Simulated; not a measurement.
# Atoms in KWCl₆

KWCl₆, monoclinic, space group C2/c (No. 15); a = 11.206 Å, b = 5.901 Å, c = 11.341 Å and β = 101.9°. This is the relaxed structure, by LDA.

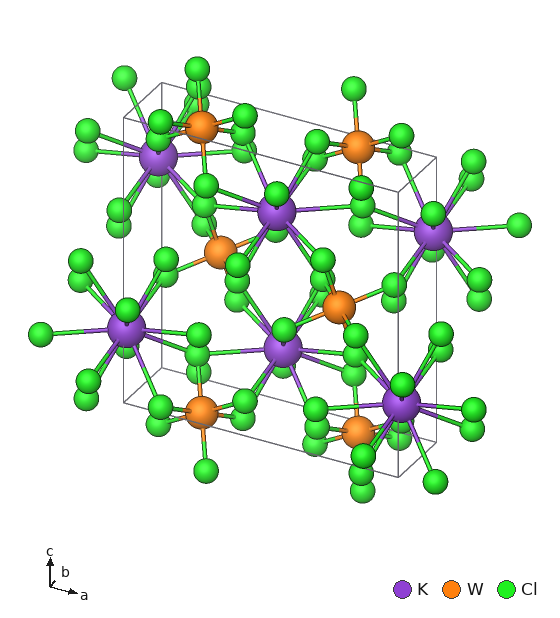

The frame is the conventional cell. Atoms beyond the cell are drawn where they complete the neighbours of those inside.

## Read from the plot

1. By how many Cl atoms is K surrounded, and in which shape?
2. How many Cl atoms surround each W, and how are they arranged?
3. And seen from Cl: to which atoms is it bound?

## Answers

1. Twelve Cl, at the corners of an anticuboctahedron, ten at 3.27–3.36 Å and two at 3.45 Å.
2. Six Cl, at the corners of a regular octahedron, 2.31 Å away.
3. To two K and one W.

The structure is taken as given: this run doesn't tell whether it is the form that the compound takes at room conditions.

Cost of the run (cell relaxation, LDA, KWCl6, 16 atoms, k-mesh 8×8×4, cutoff 420 eV): 4.9 min of wall time on 8 threads of Intel Xeon at 2.70GHz, shared host.
